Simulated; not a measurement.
# Si: a Si vacancy, part 4 of 4

Aim: put a Si vacancy into a supercell of Si (C2/m host), relax it, and see where its spin, its levels and any extra charge sit.

DFT PBE, scalar-relativistic, plane waves, PAW. Earlier steps stand in the parts before.

### 5 Energy-resolved densities of the defect cell

File input.yaml:

```yaml
crystal:
  lattice:
    - [-1.0e-06, -7.691861, 0.0]
    - [6.1674, 1.922965, 6.288814]
    - [-7.661131, 1.922965, 6.288814]
  atoms:
    - { symbol: Si, position: [0.4646377276, 0.9996243727, 0.8816382263] }
    - { symbol: Si, position: [0.7159303401, 0.4790374309, 0.3771168255] }
    - { symbol: Si, position: [0.9752308701, 1.0018079724, 0.8852253494] }
    - { symbol: Si, position: [0.0345441486, -0.0084433989, 0.1243900935] }
    - { symbol: Si, position: [0.2855657688, 0.5505806672, 0.5851930138] }
    - { symbol: Si, position: [0.52350696, -0.0091595822, 0.12144369], spin: 0.01 }
    - { symbol: Si, position: [0.783555902, 0.5127154072, 0.6164518429] }
    - { symbol: Si, position: [0.1619446419, 0.8954686329, 0.7644192267] }
    - { symbol: Si, position: [0.6688510665, 0.8979067255, 0.7702802878] }
    - { symbol: Si, position: [0.3997104572, 0.375583034, 0.2674777518], spin: 0.07 }
    - { symbol: Si, position: [0.9268200094, 0.3743268205, 0.2630558358], spin: 0.02 }
    - { symbol: Si, position: [0.0915006787, 0.6261788244, 0.7238597764] }
    - { symbol: Si, position: [0.5850187339, 0.6279998591, 0.7251106747], spin: 0.01 }
    - { symbol: Si, position: [0.3364097633, 0.1063685124, 0.2349142257], spin: 0.01 }
    - { symbol: Si, position: [0.8319753947, 0.1029988328, 0.2292423716] }
    - { symbol: Si, position: [0.0250944381, 0.2512049763, 0.8073061844] }
    - { symbol: Si, position: [0.506117856, 0.251628692, 0.8082577659] }
    - { symbol: Si, position: [0.264460437, 0.7067332358, 0.3610557254] }
    - { symbol: Si, position: [0.7616685505, 0.7316274897, 0.3200744645] }
    - { symbol: Si, position: [0.23743322, 0.2834262204, 0.6598491802] }
    - { symbol: Si, position: [0.7395237519, 0.2659762374, 0.687465504] }
    - { symbol: Si, position: [0.4720609441, 0.7424550927, 0.2053414531], spin: 0.01 }
    - { symbol: Si, position: [0.9978223485, 0.7414906826, 0.2022682647] }
    - { symbol: Si, position: [0.1482571094, 0.0290844944, 0.5634777301] }
    - { symbol: Si, position: [0.6486337678, 0.0250889389, 0.5670151611] }
    - { symbol: Si, position: [0.3918261722, 0.5134850204, 0.068208819], spin: 0.01 }
    - { symbol: Si, position: [0.8938988956, 0.5122456729, 0.0639474967] }
    - { symbol: Si, position: [0.1068565456, 0.4904644246, 0.9284771882] }
    - { symbol: Si, position: [0.6008884683, 0.4917322336, 0.9301185495] }
    - { symbol: Si, position: [0.353762575, 0.9727773825, 0.4367691186], spin: 0.01 }
    - { symbol: Si, position: [0.8526823601, 0.9770740302, 0.433955199] }
magnetization:
  spin_polarized: true
basis:
  ecutwfc: 420
  fft_grid_basis: typed
kpoints:
  mp_grid: { grid: [2, 2, 1] }
hamiltonian:
  xc: pbe
  pseudopotentials: { kind: paw }
scf:
  occupations: { method: gaussian, width: 0.05 }
  n_extra_bands: 12
output:
  forces: true
  stress: false
  eigenvalues: true
  bader: false
  write_density: false
  volumetric_format: npy
  populations: true
  band_densities:
    - { e_range: [-0.25, 0.25] }
    - { e_range: [-1.2, 0.0] }
    - { e_range: [0.0, 1.2] }
  dos:
    e_range: [-30, 8]
    de: 0.02
    method: { smearing: { sigma: 0.03, scheme: gaussian } }
    projected: { site_lists: { Si: [Si] } }
checkpoint:
  read: start.run
  write: ck
  compress: false
  write_wavefunctions: false
  write_every: 100000
```

The run is started by

```
dft run input.yaml --threads 4 --pin off --max-ram 10240MiB --backend cpu --events-out ev --progress --plain --runs-dir out
```

The program printed, shortened:

```text
Warning: the band count 74 (scf.n_extra_bands) hosts the net moment |M| = 0.1500 μB (N_el = 124) but caps the reachable moment at 2·n_bands − N_el = 24.0000 μB, below the 94 bands that the automatic rule leaves for it — a moment growing past the seed, or the majority channel's smearing [...]
Warning: checkpoint.read: spin seed differs: saved 4587a37576c8…, current 76ba102e7132…; the loaded state replaces the seed-built initial guess (but the starting_ns of a DFT+U solve that opens without the state's occupation matrices), so the run may converge into the producing seed's [...]
Warning: RAYON_NUM_THREADS=4 ignored (pool sized by the plan → 4); use --threads N
[...]
    19     Si      3.9620     0.0024
    20     Si      3.9614     0.0056
    21     Si      3.9576     0.0148
    22     Si      3.9533     0.0059
    23     Si      3.9450     0.0025
    24     Si      3.9562     0.0035
    25     Si      3.9420     0.0177
    26     Si      3.9581     0.0031
    27     Si      3.9442     0.0029
    28     Si      3.9544     0.0053
    29     Si      3.9583     0.0102
    30     Si      3.9588     0.0010
  spilling = 0.010294 (of n_electrons = 124.000000)
--- Band densities, each state counted as filled ---
  window                                       electrons  max residual (eV)  cut levels
  e_range: [-0.25, 0.25]             1.750000 + 2.000000             9.1e-5           0
  e_range: [-1.2, 0]                 7.500000 + 7.000000             1.8e-6           0
  e_range: [0, 1.2]                  2.500000 + 2.750000             9.5e-5           0
```

Wall time 11 s (4 threads of Arm Neoverse V1, shared host); peak memory 1.7 GiB.

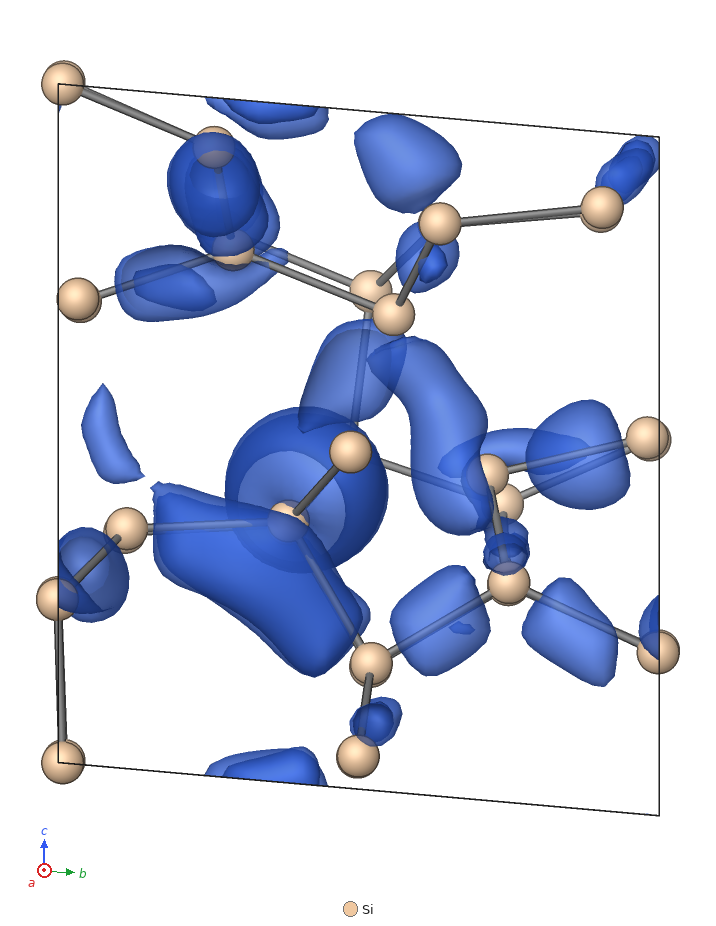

Density of the Kohn–Sham states between −0.25 and +0.25 eV from the Fermi level, scaled to one electron: blue surface at 0.004 1/Å³, in the supercell (defect at the centre) seen along the a axis.

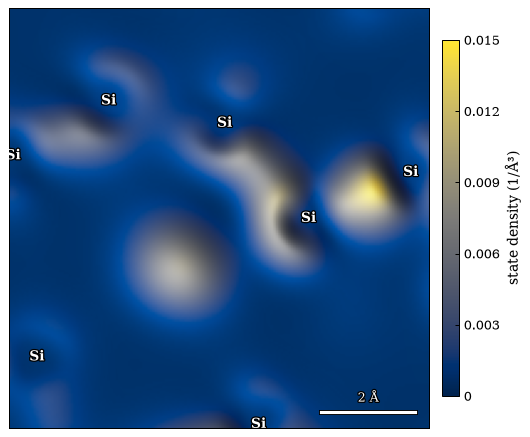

Second picture: a map on a plane through the defect site (centre) and two of its neighbours.

**Is this a localised defect state, and where does it sit?**

The state is partly localised: about 35 % lies on the atoms within 3.2 Å of the site, which are 15 % of all atoms; the largest shares are on two Si atoms 2.3 Å from the site (25 % together).
Its character is Si 3p (90 %) and Si 3s (10 %).
The perfect supercell's gap is 0.3 eV at this level.

### 6 The defect with charge -2

File input.yaml:

```yaml
crystal:
  lattice:
    - [-1.0e-06, -7.691861, 0.0]
    - [6.1674, 1.922965, 6.288814]
    - [-7.661131, 1.922965, 6.288814]
  atoms:
    - { symbol: Si, position: [0.4646377276, 0.9996243727, 0.8816382263] }
    - { symbol: Si, position: [0.7159303401, 0.4790374309, 0.3771168255] }
    - { symbol: Si, position: [0.9752308701, 1.0018079724, 0.8852253494] }
    - { symbol: Si, position: [0.0345441486, -0.0084433989, 0.1243900935] }
    - { symbol: Si, position: [0.2855657688, 0.5505806672, 0.5851930138], spin: 0.2 }
    - { symbol: Si, position: [0.52350696, -0.0091595822, 0.12144369] }
    - { symbol: Si, position: [0.783555902, 0.5127154072, 0.6164518429] }
    - { symbol: Si, position: [0.1619446419, 0.8954686329, 0.7644192267] }
    - { symbol: Si, position: [0.6688510665, 0.8979067255, 0.7702802878] }
    - { symbol: Si, position: [0.3997104572, 0.375583034, 0.2674777518], spin: 0.07 }
    - { symbol: Si, position: [0.9268200094, 0.3743268205, 0.2630558358], spin: 0.2 }
    - { symbol: Si, position: [0.0915006787, 0.6261788244, 0.7238597764] }
    - { symbol: Si, position: [0.5850187339, 0.6279998591, 0.7251106747] }
    - { symbol: Si, position: [0.3364097633, 0.1063685124, 0.2349142257] }
    - { symbol: Si, position: [0.8319753947, 0.1029988328, 0.2292423716] }
    - { symbol: Si, position: [0.0250944381, 0.2512049763, 0.8073061844] }
    - { symbol: Si, position: [0.506117856, 0.251628692, 0.8082577659] }
    - { symbol: Si, position: [0.264460437, 0.7067332358, 0.3610557254], spin: 0.2 }
    - { symbol: Si, position: [0.7616685505, 0.7316274897, 0.3200744645] }
    - { symbol: Si, position: [0.23743322, 0.2834262204, 0.6598491802] }
    - { symbol: Si, position: [0.7395237519, 0.2659762374, 0.687465504] }
    - { symbol: Si, position: [0.4720609441, 0.7424550927, 0.2053414531] }
    - { symbol: Si, position: [0.9978223485, 0.7414906826, 0.2022682647] }
    - { symbol: Si, position: [0.1482571094, 0.0290844944, 0.5634777301] }
    - { symbol: Si, position: [0.6486337678, 0.0250889389, 0.5670151611] }
    - { symbol: Si, position: [0.3918261722, 0.5134850204, 0.068208819] }
    - { symbol: Si, position: [0.8938988956, 0.5122456729, 0.0639474967] }
    - { symbol: Si, position: [0.1068565456, 0.4904644246, 0.9284771882] }
    - { symbol: Si, position: [0.6008884683, 0.4917322336, 0.9301185495] }
    - { symbol: Si, position: [0.353762575, 0.9727773825, 0.4367691186] }
    - { symbol: Si, position: [0.8526823601, 0.9770740302, 0.433955199] }
magnetization:
  spin_polarized: true
total_charge: -2
basis:
  ecutwfc: 420
  fft_grid_basis: typed
kpoints:
  mp_grid: { grid: [2, 2, 1] }
hamiltonian:
  xc: pbe
  pseudopotentials: { kind: paw }
scf:
  occupations: { method: gaussian, width: 0.05 }
output:
  forces: true
  stress: false
  eigenvalues: true
  bader: true
  write_density: true
  volumetric_format: npy
  populations: true
```

The run is started by

```
dft run input.yaml --threads 4 --pin off --max-ram 10240MiB --backend cpu --events-out ev --progress --plain --runs-dir out
```

The program printed, shortened:

```text
Warning: RAYON_NUM_THREADS=4 ignored (pool sized by the plan → 4); use --threads N
[...]
[... 3 set-up lines as earlier in the session ...]
[...]
Crystal: 31 atoms, lattice volume = 668.923 Å³
Basis set: ecut = 420 eV, 13067 PW (Γ), exchange–correlation on 108×128×144 points (8 copies of the dense FFT grid, shifted against one another)
Bands: 95, of which v1, the nominal top of the filled ones, is band 63 counted from 1 (62 counted from 0)
[... 1 set-up line as earlier in the session ...]
[...]
WARN: the starting moments were not kept: the SCF closed with an absolute magnetisation of 3.3e-5 μB, where they sum to 0.67 μB in size (4 sites). That is at most 0.1 of that sum. Measured as dr2_m measures the in/out step, that magnetisation stands 1.6e-11 eV from none, at or under the [...]
    17     Si     -0.0301     0.0026     0.0000
    18     Si     -0.1331     0.0037     0.0000
    19     Si     -0.0940     0.0023     0.0000
    20     Si     -0.1237     0.0040     0.0000
    21     Si     -0.0761     0.0014     0.0000
    22     Si     -0.0751     0.0032     0.0000
    23     Si     -0.0543     0.0026     0.0000
    24     Si     -0.0859     0.0046     0.0000
    25     Si     -0.0340     0.0051     0.0000
    26     Si     -0.0511     0.0038     0.0000
    27     Si     -0.0670     0.0022     0.0000
    28     Si     -0.0593     0.0020     0.0000
    29     Si     -0.0676     0.0038     0.0000
    30     Si     -0.0755     0.0027     0.0000
  estimated error of the sums over rays = 4.8e-4 e
```

It took 2.2 min on 4 threads of Arm Neoverse V1, shared host; peak memory 1.8 GiB.

### 7 Outcome

This closing draws on all 4 parts.

| quantity | value |
| --- | --- |
| gap of the perfect supercell on its mesh | 0.26 eV |
| neutral defect | moment 0.46 μB, largest force 0.03 eV/Å |
| charge -2 | moment 0.00 μB, largest force 0.35 eV/Å |

**Reading.** The state is partly localised: about 35 % lies on the atoms within 3.2 Å of the site, which are 15 % of all atoms; the largest shares are on two Si atoms 2.3 Å from the site (25 % together). Its character is Si 3p (90 %) and Si 3s (10 %). In a cell this small the defect feels its images, so levels broaden into bands. A semilocal functional narrows the host's gap and tends to spread defect states.
